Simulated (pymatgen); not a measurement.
# Diffraction lines of Fe₂B

Fe₂B (space group I4/mcm, No. 140); a = 5.099 Å and c = 4.240 Å. The X-ray powder pattern was calculated from the crystal structure from 0° to 80° for Cu Kα radiation (1.5418 Å) (kinematic theory, neutral, spherical atoms, the atoms at rest). Lines under 0.5 % of the strongest are left out.

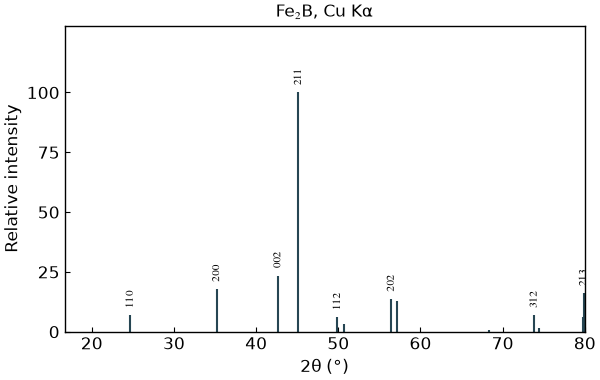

(211) dominates at 2θ = 45.15° (d = 2.008 Å). The next strongest, (002) at 42.65°, reaches 23 % of it. For every line h + k + l is even: the cell is body-centred, and the other reflections cancel. (211) gathers 16 equivalent planes, which helps it to its height in a powder. Beyond 55° no line exceeds 17 %; atomic scattering factors for X-rays fall with angle.

The run (pymatgen, X-ray powder pattern, Fe2B) took 1.1 s on 1 thread of Arm Neoverse V2, shared host.
